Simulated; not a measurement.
# H₂Br (doublet): one geometry, many settings at distance Br1–H2 along a hydrogen transfer = 1.577 Å

What do other methods and options give for H₂Br (doublet) at this geometry, and how long do they take?

Program: an electronic-structure code, Gaussian basis. Level of theory: the settings change from run to run. These are calculated values, not measurements.

6 further runs of the same task are left out: 5 that didn't finish, 1 set aside as unsound or not needed.

**1. The system**

The geometry derives from fragments relaxed apart (PBE0/def2-TZVP) and kept rigid, so it is no stationary point. A hydrogen atom is moved between rigid fragments. No spin-orbit coupling is included. The filled d shell of Br may be among the frozen orbitals whatever the setting's name suggests; the logs give the count.

3 atoms, charge 0, spin multiplicity 2.

Atoms are counted from 1 here; the program's logs count them from 0.

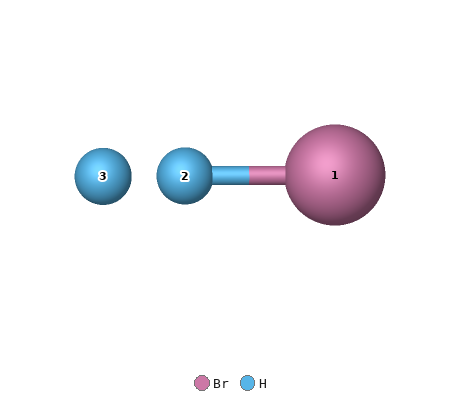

The structure; bromine pink, hydrogen blue; atoms are numbered from 1 in the order of the file.

**2. CCSD(T) on UHF/6-31G**

Contents of in.yaml:

```yaml
crystal:
  periodic: [false, false, false]
  atoms:
    - {symbol: Br, position_ang: [0.000000, 0.000000, -1.339000]}
    - {symbol: H, position_ang: [0.000000, 0.000000, 0.238000]}
    - {symbol: H, position_ang: [0.000000, 0.000000, 1.101000]}
basis:
  gaussian: {orbitals: 6-31G}
magnetization: {spin_polarized: true, initial_magnetization: 1}
correlation: {method: ccsd_t, electrons: valence, diis_vectors: 2}
```

On the command line:

```console
$ dft run in.yaml --threads 1 --pin off --events-out ev --progress --plain --max-ram 2393MiB
```

What it wrote:

```text
Functional definition: HF
  name "HF"
  cite "Fock, Z. Phys. 61, 126 (1930) doi:10.1007/BF01340294"
  parent pbe
  exchange = exact_x
  correlation = 0
323 factors; integrals over basis functions are off by at most 7.4e-4 eV
mean field evaluation 1: about -70017.5206 eV, gradient 7.8e0 eV
mean field evaluation 2: about -70017.5223 eV, gradient 7.8e0 eV
mean field evaluation 4: about -70018.1459 eV, gradient 1.3e0 eV
mean field evaluation 8: about -70018.1674 eV, gradient 3.5e-4 eV
mean field evaluation 16: about -70018.1654 eV, gradient 1.5e-1 eV
mean field evaluation 32: about -70016.4831 eV, gradient 1.7e0 eV
mean field -70018.16736886 eV, -2573.1201907872 hartree, gradient 1.0e-6 eV, S^2 0.781374; 1 other end points of the search recorded, 0 dependent functions left out
determinant -70018.16736886 eV, -2573.1201907872 hartree, with singles and doubles -70023.23779966 eV, -2573.3065256821 hartree
determinant -70016.52363982 eV, -2573.0597848590 hartree, with singles and doubles -70021.50000343 eV, -2573.2426628487 hartree
9 core orbitals not correlated: weight in the atoms' cores, before any rotation towards them, 1.000 or more for the frozen orbitals, at most 0.000 for the correlated occupied ones
reference -70018.16736886 eV, -2573.1201907872 hartree; 10, 9 occupied and 14, 15 virtual orbitals, 323 factors
second order -4.94104301 eV of doubles, -0.00000000 eV of singles
cycle   1  -5.07022934 eV  change    2.0e-4 eV  update   8.2e-5
cycle   2  -5.07023871 eV  change   -9.4e-6 eV  update   3.8e-5
cycle   3  -5.07022068 eV  change    1.8e-5 eV  update   9.1e-6
perturbative correction -0.03506416 eV, -0.0012885842 hartree
Total energy: -70023.27265371 eV, -2573.3078065449 hartree
```

It took 0.99 s on 1 thread of AMD EPYC 7R43, shared host.

From the report: ⟨S²⟩ of the determinant 0.781 (pure doublet: 0.75); correlation -5.1053 eV; T1 0.008; largest double amplitude 0.08.

**3. BCCD/6-31G**

in.yaml: that of step 2 with these lines changed.

```diff
@@ -8,3 +8,5 @@
   gaussian: {orbitals: 6-31G}
-magnetization: {spin_polarized: true, initial_magnetization: 1}
-correlation: {method: ccsd_t, electrons: valence, diis_vectors: 2}
+magnetization: {spin_polarized: false, initial_magnetization: 1}
+hamiltonian: {xc: {name: r2SCAN}, pseudopotentials: {relativity: none}}
+correlation: {method: bccd, electrons: valence}
+output: {forces: true}
```

Same command.

What it wrote, cut to the lines that bear on the results:

```text
Functional definition: r2SCAN
  name "r2SCAN"
  cite "Furness, Kaplan, Ning, Perdew & Sun, J. Phys. Chem. Lett. 11, 8208 (2020) doi:10.1021/acs.jpclett.0c02405"
  cite "Furness, Kaplan, Ning, Perdew & Sun, J. Phys. Chem. Lett. 11, 9248 (2020) doi:10.1021/acs.jpclett.0c03077"
  parent r2scan
[...]
323 factors; integrals over basis functions are off by at most 7.4e-4 eV
[...]
mean field -70065.55249952 eV, -2574.8615622201 hartree, gradient 1.0e-6 eV, S^2 0.750000; 3 other end points of the search recorded, 0 dependent functions left out
9 core orbitals not correlated: weight in the atoms' cores, before any rotation towards them, 1.000 or more for the frozen orbitals, at most 0.000 for the correlated occupied ones
reference -70017.77739014 eV, -2573.1058593337 hartree; 10, 9 occupied and 14, 15 virtual orbitals, 323 factors
second order -5.11544363 eV of doubles, -0.20902271 eV of singles
cycle   1  -5.27559790 eV  change    5.1e-2 eV  update   3.9e-2
[...]
cycle  11  -5.40140790 eV  change    1.0e-6 eV  update   4.1e-7
[...]
Total energy: -70023.17879805 eV, -2573.3043574129 hartree
Atom 0 at     0.000000     0.000000    -1.339000 Å, force    -0.000000     0.000000    -2.715691 eV/Å
Atom 1 at     0.000000     0.000000     0.238000 Å, force     0.000000     0.000000     2.717443 eV/Å
Atom 2 at     0.000000     0.000000     1.101000 Å, force     0.000000    -0.000000    -0.001752 eV/Å
Dipole moment:    -0.000000     0.000000     0.257539 e Å
```

It took 4.6 s on 1 thread of AMD EPYC 7R43, shared host.

From the report: correlation -5.4014 eV; largest double amplitude 0.08.

**4. MP2 on UHF/6-31G**

Contents of in.yaml:

```yaml
crystal:
  periodic: [false, false, false]
  atoms:
    - {symbol: Br, position_ang: [0.000000, 0.000000, -1.339000]}
    - {symbol: H, position_ang: [0.000000, 0.000000, 0.238000]}
    - {symbol: H, position_ang: [0.000000, 0.000000, 1.101000]}
basis:
  gaussian: {orbitals: 6-31G}
magnetization: {spin_polarized: true, initial_magnetization: 1}
correlation: {method: mp2, electrons: all}
```

The command is unchanged.

What it wrote:

```text
Functional definition: HF
  name "HF"
  cite "Fock, Z. Phys. 61, 126 (1930) doi:10.1007/BF01340294"
  parent pbe
  exchange = exact_x
  correlation = 0
323 factors; integrals over basis functions are off by at most 7.4e-4 eV
mean field evaluation 1: about -70017.5206 eV, gradient 7.8e0 eV
mean field evaluation 2: about -70017.5223 eV, gradient 7.8e0 eV
mean field evaluation 4: about -70018.1459 eV, gradient 1.3e0 eV
mean field evaluation 8: about -70018.1674 eV, gradient 3.5e-4 eV
mean field -70018.16736886 eV, -2573.1201907872 hartree, gradient 1.0e-6 eV, S^2 0.781374; 0 other end points of the search recorded, 0 dependent functions left out
reference -70018.16736886 eV, -2573.1201907872 hartree; 19, 18 occupied and 14, 15 virtual orbitals, 323 factors
second order -6.33462308 eV of doubles, -0.00000000 eV of singles
Total energy: -70024.50199194 eV, -2573.3529838918 hartree
```

It took 0.3 s on 1 thread of AMD EPYC 7R43, shared host.

From the report: ⟨S²⟩ of the determinant 0.781 (pure doublet: 0.75).

**5. CCSDT on UHF/def2-mTZVP**

in.yaml: that of step 4 with these lines changed.

```diff
@@ -7,4 +7,6 @@
 basis:
-  gaussian: {orbitals: 6-31G}
+  gaussian: {orbitals: def2-mTZVP}
 magnetization: {spin_polarized: true, initial_magnetization: 1}
-correlation: {method: mp2, electrons: all}
+correlation: {method: ccsdt, electrons: outside_noble_gas}
+scf: {lower_state_search: off}
+output: {forces: true}
```

Same command.

What it wrote, cut to the lines that bear on the results:

```text
Functional definition: HF
  name "HF"
  cite "Fock, Z. Phys. 61, 126 (1930) doi:10.1007/BF01340294"
  parent pbe
[...]
594 factors; integrals over basis functions are off by at most 2.0e-7 eV
[...]
mean field -70027.99051773 eV, -2573.4811848498 hartree, gradient 9.1e-6 eV, S^2 0.786774; 0 other end points of the search recorded, 0 dependent functions left out
14 core orbitals not correlated: weight in the atoms' cores, before any rotation towards them, 1.000 or more for the frozen orbitals, at most 0.000 for the correlated occupied ones
reference -70027.99051773 eV, -2573.4811848498 hartree; 5, 4 occupied and 23, 24 virtual orbitals, 594 factors
second order -3.63542353 eV of doubles, -0.00000000 eV of singles
cycle   1  -4.02835362 eV  change   -3.9e-1 eV  update   5.2e-2
[...]
cycle  13  -4.29167558 eV  change   -8.8e-7 eV  update   3.7e-7
[...]
Total energy: -70032.28219331 eV, -2573.6389010183 hartree
Atom 0 at     0.000000     0.000000    -1.339000 Å, force    -0.000000    -0.000000    -2.155803 eV/Å
Atom 1 at     0.000000     0.000000     0.238000 Å, force     0.000000     0.000000     1.773519 eV/Å
Atom 2 at     0.000000     0.000000     1.101000 Å, force    -0.000000    -0.000000     0.382284 eV/Å
Dipole moment:    -0.000000    -0.000000     0.243248 e Å
Checks for a lower state left out: starts, cluster_reference, orbital_swaps, neighbouring_geometries, increment
```

It took 15 s on 1 thread of AMD EPYC 7R43, shared host; peak memory 0.36 GiB.

From the report: ⟨S²⟩ of the determinant 0.787 (pure doublet: 0.75); correlation -4.2917 eV; T1 0.013; largest double amplitude 0.08.

**6. The runs in one table**

```tsv
level	correlated	functions	energy (eV)	time
CCSD(T) on UHF/6-31G	valence	33	-70023.2727	0.99 s
BCCD/6-31G (on r2SCAN orbitals)	valence	33	-70023.1788	4.6 s
MP2 on UHF/6-31G	all	33	-70024.5020	0.3 s
CCSDT on UHF/def2-mTZVP	outside noble gas	42	-70032.2822	15 s
```

**7. Results**

| quantity | value |
| --- | --- |
| runs | 4 |
| quickest | MP2 on UHF/6-31G, 0.3 s |
| slowest | CCSDT on UHF/def2-mTZVP, 15 s |

In words: Total energies in different bases, with other cores or another treatment of relativity can't be set against each other. CCSDT on UHF/def2-mTZVP took 48 times as long as MP2 on UHF/6-31G; the jobs differ in more than the method.
